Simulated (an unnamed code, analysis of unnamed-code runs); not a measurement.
# O_C-V_Si (−1) in a 64-atom cell of SiC (F-43m)

How does the lattice of SiC (F-43m) respond to O_C-V_Si at charge −1, and which states lie at the filling edge? The model is a cell of 64 host atoms with 1 site emptied and 1 O put on a site of the host.

Program: the unnamed code. Level of theory: plane-wave PAW DFT, LDA; relaxation and single points of a defect supercell at fixed charge in a uniform background. Results are calculated unless marked as measured.

## 1. Set-up

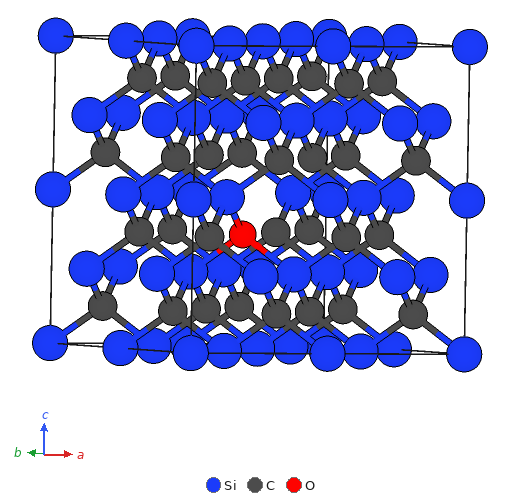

Start, viewed slightly off an axis; silicon blue, carbon dark grey, oxygen red. Bonds to atoms that aren't drawn are left out. Some periodic images of atoms are drawn too.

The cell holds 63 atoms: 31 Si, 31 C and 1 O. Cell: a = 8.658 Å, b = 8.658 Å, c = 8.658 Å, α = 90.0°, β = 90.0°, γ = 90.0°. It derives from SiC (space group F-43m). Nearest the centre at fractional (0.500, 0.500, 0.500): C31 at 1.87 Å, C46 at 1.87 Å, C53 at 1.87 Å, O8 at 1.87 Å, Si27 at 3.06 Å, Si28 at 3.06 Å, Si19 at 3.06 Å, Si12 at 3.06 Å. The cell carries charge −1.

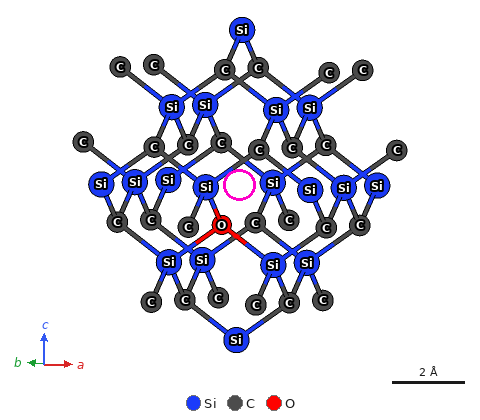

The atoms within 5 Å of the centre. A ring marks the centre wherever it is empty.

Known beforehand: the electronic dielectric constant, 7.01, and the static one, 10.34, computed on the host (DFPT, PBEsol, on the LDA cell), and a cell off the functional's own equilibrium shifts the ionic part.

The cell's shortest repeat is 8.7 Å.

The run is spin-polarised, with the moment locked to 1 μB.

## 2. Relaxation, LDA

Random displacements of about 0.05 Å break the site symmetry at the start, so that the relaxation can reach a distorted minimum if there is one. Forces are taken at the zone centre alone. The cell holds 1 electron more than the neutral one, with a uniform background that keeps it neutral on the whole. The electron count is odd, so at least one spin is unpaired; this run locks the moment at 1 μB.

qm1_M1.relax_smeared/input.yaml reads:

```yaml
crystal:
  lattice:
    - [8.65794547, 0.0, 0.0]
    - [0.0, 0.0, -8.65794547]
    - [0.0, 8.65794547, 0.0]
  atoms:
    - { symbol: Si, position: [0.0, 0.0, 0.0] }
    - { symbol: Si, position: [0.0, 0.25, 0.25] }
    - { symbol: Si, position: [0.25, 0.0, 0.25] }
    - { symbol: Si, position: [0.25, 0.25, 0.0] }
    - { symbol: C, position: [0.125, 0.125, 0.375] }
    - { symbol: C, position: [0.125, 0.375, 0.125] }
    - { symbol: C, position: [0.375, 0.125, 0.125] }
    - { symbol: O, position: [0.375, 0.375, 0.375] }
    - { symbol: Si, position: [0.0, 0.0, 0.5] }
    - { symbol: Si, position: [0.0, 0.25, 0.75] }
    - { symbol: Si, position: [0.25, 0.0, 0.75] }
    - { symbol: Si, position: [0.25, 0.25, 0.5] }
    - { symbol: C, position: [0.125, 0.125, 0.875] }
    - { symbol: C, position: [0.125, 0.375, 0.625] }
    - { symbol: C, position: [0.375, 0.125, 0.625] }
    - { symbol: C, position: [0.375, 0.375, 0.875] }
    - { symbol: Si, position: [0.0, 0.5, 0.0] }
    - { symbol: Si, position: [0.0, 0.75, 0.25] }
    - { symbol: Si, position: [0.25, 0.5, 0.25] }
    - { symbol: Si, position: [0.25, 0.75, 0.0] }
    - { symbol: C, position: [0.125, 0.625, 0.375] }
    - { symbol: C, position: [0.125, 0.875, 0.125] }
    - { symbol: C, position: [0.375, 0.625, 0.125] }
    - { symbol: C, position: [0.375, 0.875, 0.375] }
    - { symbol: Si, position: [0.0, 0.5, 0.5] }
    - { symbol: Si, position: [0.0, 0.75, 0.75] }
    - { symbol: Si, position: [0.25, 0.5, 0.75] }
    - { symbol: Si, position: [0.25, 0.75, 0.5] }
    - { symbol: C, position: [0.125, 0.625, 0.875] }
    - { symbol: C, position: [0.125, 0.875, 0.625] }
    - { symbol: C, position: [0.375, 0.625, 0.625] }
    - { symbol: C, position: [0.375, 0.875, 0.875] }
    - { symbol: Si, position: [0.5, 0.0, 0.0] }
    - { symbol: Si, position: [0.5, 0.25, 0.25] }
    - { symbol: Si, position: [0.75, 0.0, 0.25] }
    - { symbol: Si, position: [0.75, 0.25, 0.0] }
    - { symbol: C, position: [0.625, 0.125, 0.375] }
    - { symbol: C, position: [0.625, 0.375, 0.125] }
    - { symbol: C, position: [0.875, 0.125, 0.125] }
    - { symbol: C, position: [0.875, 0.375, 0.375] }
    - { symbol: Si, position: [0.5, 0.0, 0.5] }
    - { symbol: Si, position: [0.5, 0.25, 0.75] }
    - { symbol: Si, position: [0.75, 0.0, 0.75] }
    - { symbol: Si, position: [0.75, 0.25, 0.5] }
    - { symbol: C, position: [0.625, 0.125, 0.875] }
    - { symbol: C, position: [0.625, 0.375, 0.625] }
    - { symbol: C, position: [0.875, 0.125, 0.625] }
    - { symbol: C, position: [0.875, 0.375, 0.875] }
    - { symbol: Si, position: [0.5, 0.5, 0.0] }
    - { symbol: Si, position: [0.5, 0.75, 0.25] }
    - { symbol: Si, position: [0.75, 0.5, 0.25] }
    - { symbol: Si, position: [0.75, 0.75, 0.0] }
    - { symbol: C, position: [0.625, 0.625, 0.375] }
    - { symbol: C, position: [0.625, 0.875, 0.125] }
    - { symbol: C, position: [0.875, 0.625, 0.125] }
    - { symbol: C, position: [0.875, 0.875, 0.375] }
    - { symbol: Si, position: [0.5, 0.75, 0.75] }
    - { symbol: Si, position: [0.75, 0.5, 0.75] }
    - { symbol: Si, position: [0.75, 0.75, 0.5] }
    - { symbol: C, position: [0.625, 0.625, 0.875] }
    - { symbol: C, position: [0.625, 0.875, 0.625] }
    - { symbol: C, position: [0.875, 0.625, 0.625] }
    - { symbol: C, position: [0.875, 0.875, 0.875] }
  host:
    repeats: [2, 2, 2]
    atoms:
      - { symbol: Si, position: [0.0, 0.0, 0.0] }
      - { symbol: Si, position: [0.0, 0.5, 0.5] }
      # ... 6 more atoms of the perfect host
total_charge: -1
basis:
  ecutwfc: 420
  xc_grid: 2
hamiltonian:
  xc: lda
kpoints:
  mp_grid: { grid: [1, 1, 1] }
magnetization:
  spin_polarized: true
  initial_magnetization: 1
  spin_locking: { lock_magnetization: hard }
scf:
  occupations: { method: fermi_dirac, width: 0.01 }
  max_iter: 100
output:
  forces: true
  charged_corrections:
    epsilon: 7.01
    static_epsilon: 10.34
    defect_position: [0.5, 0.5, 0.5]
relax:
  f_tol: 0.01
  max_steps: 80
  random_displacement: { amplitude: 0.05, seed: 4306 }
checkpoint:
  write: "../qm1_M1.relax_smeared.run"
  compress: false
  write_wavefunctions: true
  write_every: 100000
```

Launch:

```
dft run input.yaml --threads 4 --pin off --max-ram 8478MiB --backend cpu --events-out ev --progress --plain --runs-dir out
```

Numbers of over 12 decimals in the logs are rounded to 6 here.

Log:

```text
[... repeated set-up lines and file paths are left out, and long positions are rounded to six places ...]
Engine: dft, aarch64-unknown-linux-gnu
Pseudopotentials: kind: paw
Pseudopotential: Si, paw, valence charge 4, recommended cutoff 420 eV (normal), Si.paw
Pseudopotential: C, paw, valence charge 4, recommended cutoff 420 eV (normal), C.paw
Pseudopotential: O, paw, valence charge 6, recommended cutoff 420 eV (normal), O.paw
Functional definition: SPW92
  exchange = slater_x
  correlation = pw_c
Crystal: 63 atoms, lattice volume = 649.000 Å³
Basis set: ecut = 420 eV, 12797 PW (Γ), exchange–correlation on 120×120×120 points (8 copies of the dense FFT grid, shifted against one another)
Bands: 191, of which v1, the nominal top of the filled ones, is band 128 counted from 1 (127 counted from 0)
Symmetry: 1 space group operations
k-points: 1
Non-local potential: Si, projectors of the file, l = 0: 2, l = 1: 2, l = 2: 2
Non-local potential: C, projectors of the file, l = 0: 2, l = 1: 2, l = 2: 1
Non-local potential: O, projectors of the file, l = 0: 2, l = 1: 2, l = 2: 1
PAW form: soft (Blöchl's): semilocal exchange-correlation on the pseudo side does not see the compensation charge
PAW frozen core: Si, regenerated for the run's functional, and the local potential with it (the file was generated under x = pbe(κ = 0.804, μ = 0.219515), c = pbe(β = 0.066725))
PAW frozen core: C, regenerated for the run's functional, and the local potential with it (the file was generated under x = pbe(κ = 0.804, μ = 0.219515), c = pbe(β = 0.066725))
PAW frozen core: O, regenerated for the run's functional, and the local potential with it (the file was generated under x = pbe(κ = 0.804, μ = 0.219515), c = pbe(β = 0.066725))
PAW one-centre angular grid: Si, 110 points (default); XC on 64 Gauss nodes
PAW one-centre angular grid: C, 110 points (default); XC on 64 Gauss nodes
PAW one-centre angular grid: O, 110 points (default); XC on 64 Gauss nodes
Initial density: superposition of atomic densities (chi_scale 0.1, normalization cell, long waves kept (reshape's long-wave potential 0.52 eV rms))
Starting moments: Σ|m| = 1 μB on 63 of 63 sites
Initial wavefunctions: pseudopotential atomic-orbital guess
Functional: x = slater, c = lda
SCF iter   1: F=—  HF=-27021.941854 eV  |F-HF|=—  |Δ(HF+E_count)|=         —  Δρ=8.68e-2 (↑8.51e-2 ↓8.68e-2)  dr2=2.80e2  dr2_m=1.67e-2  M=1.000 μB ∫|m|=1.003 μB  β_m=0.30  ethr=3.10e-3  ⟨swp⟩=6.0  Hψ=1746  notcnv=0  defer=62
preconditioner: auto → Resta (q_TF=auto, 2.335 Å⁻¹)  ε∞=4.3  [insulator: Δε(μ)=0.185 eV  Ē_g=12.888 eV  σ=0.010 eV  W_gap=1.00  n_scr=146 (ndim 8)  ℏωp=23.3 eV  f_vac=0.000  D(μ)=0.02/eV (n_scr^D=0)  ε∞_Penn≈4.3]
spin=Collinear: Resta preconditioning applied to the charge; magnetization (m = ρ↑ − ρ↓) channel mixes plain (no charge-response kernel on spin).
SCF iter   2: F=—  HF=-26971.860759 eV  |F-HF|=—  |Δ(HF+E_count)|=    5.01e1  Δρ=4.52e-2 (↑4.49e-2 ↓4.52e-2)  dr2=6.27e1  dr2_m=1.62e-1  M=1.000 μB ∫|m|=1.012 μB  β_m=0.40  ethr=3.10e-3  ⟨swp⟩=4.0  Hψ=978  notcnv=0  defer=116
SCF iter   3: F=—  HF=-26955.666381 eV  |F-HF|=—  |Δ(HF+E_count)|=    1.62e1  Δρ=2.13e-2 (↑2.04e-2 ↓2.13e-2)  dr2=1.55e1  dr2_m=2.29e-2  M=1.000 μB ∫|m|=1.070 μB  β_m=0.41  ethr=3.10e-3  ⟨swp⟩=4.0  Hψ=798  notcnv=0  defer=113
SCF iter   4: F=—  HF=-26953.352170 eV  |F-HF|=—  |Δ(HF+E_count)|=    2.31e0  Δρ=1.32e-2 (↑1.32e-2 ↓1.31e-2)  dr2=6.49e0  dr2_m=2.56e-2  M=1.000 μB ∫|m|=1.081 μB  β_m=0.39  ethr=3.10e-3  ⟨swp⟩=4.5  Hψ=553  notcnv=0  defer=113
SCF iter   5: F=—  HF=-26952.539124 eV  |F-HF|=—  |Δ(HF+E_count)|=   8.13e-1  Δρ=8.72e-3 (↑7.79e-3 ↓8.72e-3)  dr2=2.23e0  dr2_m=1.02e-2  M=1.000 μB ∫|m|=1.309 μB  β_m=0.51  ethr=2.55e-3  ⟨swp⟩=2.0  Hψ=459  notcnv=0  defer=113
SCF iter   6: F=—  HF=-26952.338190 eV  |F-HF|=—  |Δ(HF+E_count)|=   2.01e-1  Δρ=5.78e-3 (↑5.78e-3 ↓4.28e-3)  dr2=1.36e0  dr2_m=8.47e-3  M=1.000 μB ∫|m|=1.508 μB  β_m=0.52  ethr=8.76e-4  ⟨swp⟩=4.0  Hψ=357  notcnv=0  defer=115
SCF iter   7: F=—  HF=-26952.304560 eV  |F-HF|=—  |Δ(HF+E_count)|=   3.36e-2  Δρ=4.34e-3 (↑4.34e-3 ↓2.63e-3)  dr2=9.93e-2  dr2_m=5.97e-2  M=1.000 μB ∫|m|=2.375 μB  β_m=0.76  ethr=5.34e-4  ⟨swp⟩=2.5  Hψ=446  notcnv=0  defer=113
SCF iter   8: F=—  HF=-26952.366426 eV  |F-HF|=—  |Δ(HF+E_count)|=   6.19e-2  Δρ=2.10e-3 (↑2.10e-3 ↓1.61e-3)  dr2=2.39e-2  dr2_m=1.62e-2  M=1.000 μB ∫|m|=2.674 μB  β_m=0.88  ethr=3.90e-5  ⟨swp⟩=5.0  Hψ=509  notcnv=0  defer=113
SCF iter   9: F=—  HF=-26952.386075 eV  |F-HF|=—  |Δ(HF+E_count)|=   1.96e-2  Δρ=9.51e-4 (↑9.11e-4 ↓9.51e-4)  dr2=3.77e-2  dr2_m=2.12e-4  M=1.000 μB ∫|m|=2.777 μB  β_m=0.69  ethr=9.38e-6  ⟨swp⟩=5.0  Hψ=576  notcnv=0  defer=113
SCF iter  10: F=—  HF=-26952.379611 eV  |F-HF|=—  |Δ(HF+E_count)|=   6.46e-3  Δρ=1.94e-4 (↑1.94e-4 ↓1.71e-4)  dr2=7.84e-4  dr2_m=3.85e-5  M=1.000 μB ∫|m|=2.791 μB  β_m=0.74  ethr=9.38e-6  ⟨swp⟩=2.5  Hψ=565  notcnv=0  defer=113
SCF iter  11: F=—  HF=-26952.379378 eV  |F-HF|=—  |Δ(HF+E_count)|=   2.33e-4  Δρ=9.16e-5 (↑6.98e-5 ↓9.16e-5)  dr2=2.63e-4  dr2_m=7.82e-6  M=1.000 μB ∫|m|=2.796 μB  β_m=0.77  ethr=3.07e-7  ⟨swp⟩=2.0  Hψ=581  notcnv=0  defer=113
SCF iter  12: F=—  HF=-26952.379350 eV  |F-HF|=—  |Δ(HF+E_count)|=   2.73e-5  Δρ=6.20e-5 (↑3.21e-5 ↓6.20e-5)  dr2=1.22e-4  dr2_m=2.19e-6  M=1.000 μB ∫|m|=2.796 μB  β_m=0.74  ethr=1.03e-7  ⟨swp⟩=2.0  Hψ=433  notcnv=0  defer=113
SCF iter  13: F=—  HF=-26952.379342 eV  |F-HF|=—  |Δ(HF+E_count)|=   8.82e-6  Δρ=4.72e-5 (↑1.80e-5 ↓4.72e-5)  dr2=6.88e-5  dr2_m=1.34e-6  M=1.000 μB ∫|m|=2.796 μB  β_m=0.80  ethr=4.79e-8  ⟨swp⟩=2.0  Hψ=281  notcnv=0  defer=113
SCF iter  14: F=—  HF=-26952.379332 eV  |F-HF|=—  |Δ(HF+E_count)|=   9.98e-6  Δρ=4.16e-5 (↑6.70e-6 ↓4.16e-5)  dr2=2.75e-5  dr2_m=2.76e-6  M=1.000 μB ∫|m|=2.796 μB  β_m=0.90  ethr=2.70e-8  ⟨swp⟩=2.0  Hψ=283  notcnv=0  defer=113
SCF iter  15: F=—  HF=-26952.379330 eV  |F-HF|=—  |Δ(HF+E_count)|=   2.02e-6  Δρ=5.79e-6 (↑5.53e-6 ↓5.79e-6)  dr2=9.55e-7  dr2_m=3.58e-8  M=1.000 μB ∫|m|=2.794 μB  β_m=0.87  ethr=9.80e-10  ⟨swp⟩=3.0  Hψ=1176  notcnv=0
SCF iter  16: F=-26952.379329 eV  HF=-26952.379329 eV  |F-HF|=4.12e-8  |Δ(HF+E_count)|=   1.45e-7  Δρ=1.64e-6 (↑1.16e-6 ↓1.64e-6)  dr2=5.89e-8  dr2_m=4.03e-9  M=1.000 μB ∫|m|=2.794 μB  ethr=3.75e-10  ⟨swp⟩=3.0  Hψ=900  notcnv=0
SCF 1 converged in 16 iterations: F = -26952.379329 eV  dr2 = 5.89e-8
  greatest PAW one-centre occupation: 0.864 electrons in one spin orbital (limit 2), on the O atom at site 7 (counted from 0), in its partial waves of l = 0
relax step   1: F+E_penalty+E_count = -26952.37932939 eV  Δ(F+E_penalty+E_count) = +0.000e0 eV  max|allowed force component| = 2.158e0 eV/Å  Δτ_max = 0.0000 Å  (16 SCF iters, dr2 threshold 2.50e-6 eV, accepted)
[... the SCF cycles and remarks between the steps are left out from here to the last step ...]
relax step   2: F+E_penalty+E_count = -26954.34657319 eV  Δ(F+E_penalty+E_count) = -1.967e0 eV  max|allowed force component| = 1.195e0 eV/Å  Δτ_max = 0.1954 Å  (6 SCF iters, dr2 threshold 1.00e-4 eV, accepted)
relax step   3: F+E_penalty+E_count = -26955.00221138 eV  Δ(F+E_penalty+E_count) = -6.556e-1 eV  max|allowed force component| = 1.776e-1 eV/Å  Δτ_max = 0.0717 Å  (6 SCF iters, dr2 threshold 8.93e-5 eV, accepted)
relax step   4: F+E_penalty+E_count = -26954.99196228 eV  Δ(F+E_penalty+E_count) = +1.025e-2 eV  max|allowed force component| = 2.935e-1 eV/Å  Δτ_max = 0.0316 Å  (6 SCF iters, dr2 threshold 1.97e-6 eV, rejected (line search))
relax step   5: F+E_penalty+E_count = -26955.01187629 eV  Δ(F+E_penalty+E_count) = -9.665e-3 eV  max|allowed force component| = 2.758e-2 eV/Å  Δτ_max = 0.0141 Å  (7 SCF iters, accepted)
relax step   6: F+E_penalty+E_count = -26955.01206585 eV  Δ(F+E_penalty+E_count) = -1.896e-4 eV  max|allowed force component| = 1.051e-2 eV/Å  Δτ_max = 0.0044 Å  (6 SCF iters, accepted)
SCF iter   1: F=—  HF=-26955.012283 eV  |F-HF|=—  |Δ(HF+E_count)|=         —  Δρ=9.18e-5 (↑7.78e-5 ↓9.18e-5)  dr2=1.46e-4  dr2_m=8.63e-6  M=1.000 μB ∫|m|=2.845 μB  β_m=0.30  ethr=6.20e-7  ⟨swp⟩=4.0  Hψ=811  notcnv=0  defer=107
SCF iter   2: F=—  HF=-26955.012278 eV  |F-HF|=—  |Δ(HF+E_count)|=   4.97e-6  Δρ=6.18e-5 (↑5.27e-5 ↓6.18e-5)  dr2=6.19e-5  dr2_m=4.37e-6  M=1.000 μB ∫|m|=2.845 μB  β_m=0.59  ethr=5.74e-8  ⟨swp⟩=1.0  Hψ=440  notcnv=0  defer=107
SCF iter   3: F=—  HF=-26955.012121 eV  |F-HF|=—  |Δ(HF+E_count)|=   1.57e-4  Δρ=8.78e-6 (↑7.11e-6 ↓8.78e-6)  dr2=9.86e-7  dr2_m=8.44e-8  M=1.000 μB ∫|m|=2.845 μB  β_m=0.61  ethr=2.43e-8  ⟨swp⟩=2.0  Hψ=486  notcnv=0  defer=107
SCF iter   4: F=—  HF=-26955.012121 eV  |F-HF|=—  |Δ(HF+E_count)|=   9.26e-8  Δρ=3.24e-6 (↑2.65e-6 ↓3.24e-6)  dr2=1.46e-7  dr2_m=9.48e-9  M=1.000 μB ∫|m|=2.845 μB  β_m=0.69  ethr=3.92e-11  ⟨swp⟩=4.0  Hψ=1155  notcnv=0
SCF iter   5: F=-26955.012121 eV  HF=-26955.012121 eV  |F-HF|=1.04e-8  |Δ(HF+E_count)|=   6.39e-9  Δρ=9.86e-7 (↑8.16e-7 ↓9.86e-7)  dr2=1.76e-8  dr2_m=5.47e-10  M=1.000 μB ∫|m|=2.845 μB  ethr=3.92e-11  ⟨swp⟩=4.0  Hψ=1000  notcnv=0
SCF 7 converged in 5 iterations: F = -26955.012121 eV  dr2 = 1.76e-8
relax step   7: F+E_penalty+E_count = -26955.01212079 eV  Δ(F+E_penalty+E_count) = -5.495e-5 eV  max|allowed force component| = 2.899e-3 eV/Å  Δτ_max = 0.0023 Å  (5 SCF iters, accepted)
NSCF: frozen V_eff on 1 k-points
the band table was solved once a step of the walk had ended and its energy, with any forces and stress, was formed, with the checks that follow a solve (2071 applications of the Hamiltonian). They found nothing against the state; [...]
SCF converged after 5 iterations
Magnetization: 1.0000 μB (128.0000 up, 127.0000 down)
Absolute magnetization: 2.8522 μB (∫|ρ↑−ρ↓|, with the PAW one-centre terms)
Spin contamination: 1.0073 ħ² per cell (⟨S²⟩ above its minimum at these occupations)
Per-site moments (μB) at R_I (Å): [(-0.00276017, 0.773684), (-0.00341957, 0.769815), (-0.00342043, 0.769840), [... 60 left out ...]
Free energy (F): -26955.012121 eV
Harris-Foulkes:  -26955.012121 eV  (|F-HF|=1.04e-8)
Internal energy: -26955.012112 eV  (E = F + TS)
E sigma→0 (E₀):  -26955.012116 eV
Entropy (-TS):   -0.000009 eV (-0.000 meV/atom)
Fermi energy:    10.381568 (↑ 10.161011, ↓ 10.437253) eV
--- Per-component energies (eV) ---
  E_band       = 820.298985
  E_kinetic    = 4439.124705
  E_local      = -3872.104485  (includes V_loc(G=0)·N_el)
  E_nonlocal   = 1729.180365
  E_hartree    = 1199.084174
  E_xc         = -3335.807935
  E_vxc        = -3506.182410  (∫ρ·V_xc dr)
  E_paw        = -18070.044829  (= ΣΔE_a)
  E_vpaw       = -367.892111  (= ΣTr[D̂ρ^β])
  E_aug_tail   = 0.003037  (compensation charges beyond the density's cutoff)
  E_ewald      = -9049.106126
  E_core_change = 4.658982  (= ΣΔE_core)
  E_smearing   = -0.000009  (= −TS)
  E_closure    = 0.000000  (closes the sum)
  E_deformation_potential = -18.015077  (in the stress; not in F)
  Σ components = -26955.012121   (vs F -26955.012121, Δ=0.00e0)
--- Forces (eV/Å), atoms counted from 1 ---
  atom   1  Si     0.00008398     0.00010842    -0.00008293
  atom   2  Si     0.00000042    -0.00027447     0.00006733
  [... 5 atoms left out ...]
  atom   8  O      0.00084446     0.00011997    -0.00039759
  [... 3 atoms left out ...]
  atom  12  Si     0.00028327    -0.00118341     0.00034538
  [... 6 atoms left out ...]
  atom  19  Si    -0.00016396    -0.00050934     0.00022746
  [... 7 atoms left out ...]
  atom  27  Si     0.00010030    -0.00072839     0.00001443
  atom  28  Si    -0.00050819    -0.00053824     0.00056991
  [... 2 atoms left out ...]
  atom  31  C     -0.00027946    -0.00016095     0.00167494
  [... 12 atoms left out ...]
  atom  44  Si    -0.00032185     0.00160856    -0.00095357
  [... 1 atom left out ...]
  atom  46  C      0.00035555    -0.00108534    -0.00033376
  [... 3 atoms left out ...]
  atom  50  Si     0.00034830     0.00004426    -0.00042790
  [... 2 atoms left out ...]
  atom  53  C      0.00011236     0.00266723     0.00017179
  [... 10 atoms left out ...]
  max |Σ_I F_I| component: 4.01e-5 eV/Å
--- Charged-cell corrections in eV (Makov–Payne, q = -1.000 e, ε = 10.340) ---
  F (periodic)     = -26955.012121  (uncorrected; the corrections below are reported, never added to it)
  E_corr1          = +0.228187  (monopole, q²α_M/2εL)
  F Makov-Payne    = -26954.783934  (F + E_corr1; no measured alignment; for a localised charge, not one spread in a band: unchecked)
  no potential alignment in this run, which stands beside a crystal: run the host's input off dft write-host-input, and read the two finished runs by dft place-levels (neither reads a slab, a wire or a sheet, whose cell leaves a vacuum)
--- Band table (eV) ---
  k-point 0 ↑: bands = ["-11.1739", "-6.1809", "-4.7676", "-4.7675", [... 183 left out ...] "17.9875", "17.9926", "18.1065", "18.1287"]
  k-point 0 ↓: bands = ["-11.1892", "-6.1750", "-4.7711", "-4.7711", [... 183 left out ...] "17.9776", "17.9997", "18.1044", "18.1312"]
--- Relaxed structure (7 steps of the walk, 6 accepted, 0 SCFs on fresh bases) ---
  F+E_penalty+E_count = -26955.01212079 eV   max|allowed force component| = 2.899e-3 eV/Å
  atoms:
    - { symbol: Si, position: [0.000748, 0.000142, -5.988458115301537e-5] }
    - { symbol: Si, position: [-0.000348, 0.248996, 0.248777] }
    [... 5 atoms left out ...]
    - { symbol: O, position: [0.354648, 0.354049, 0.353845] }
    [... 3 atoms left out ...]
    - { symbol: Si, position: [0.245842, 0.245234, 0.500338] }
    [... 6 atoms left out ...]
    - { symbol: Si, position: [0.245845, 0.500549, 0.245037] }
    [... 7 atoms left out ...]
    - { symbol: Si, position: [0.253352, 0.500731, 0.747540] }
    - { symbol: Si, position: [0.253350, 0.747757, 0.500530] }
    [... 2 atoms left out ...]
    - { symbol: C, position: [0.367468, 0.635764, 0.635551] }
    [... 12 atoms left out ...]
    - { symbol: Si, position: [0.748345, 0.252745, 0.500513] }
    [... 1 atom left out ...]
    - { symbol: C, position: [0.636343, 0.366848, 0.635553] }
    [... 3 atoms left out ...]
    - { symbol: Si, position: [0.501314, 0.747757, 0.252521] }
    [... 2 atoms left out ...]
    - { symbol: C, position: [0.636344, 0.635750, 0.366595] }
    [... 10 atoms left out ...]
```

The job ended after 56 s (4 threads of Arm Neoverse V2, shared host; peak memory 0.96 GiB).

(Continued in part 2 of 3.)

[Logs are printed without paths, hosts, clocks, repeated set-up lines and the standing remarks that a program may print on its own settings, such as how far it seeks lower states.]

[Hosts, paths, dates, database ids (printed as entryN), source tags and the programs' standing remarks are cut or masked in the printed files.]

[A defect's name tells the site on which it was built; relaxed atoms can leave that site.]

[For some hosts the program warned that the k-mesh of the response run may be too coarse for force constants and the static dielectric constant; such warnings are not shown here.]
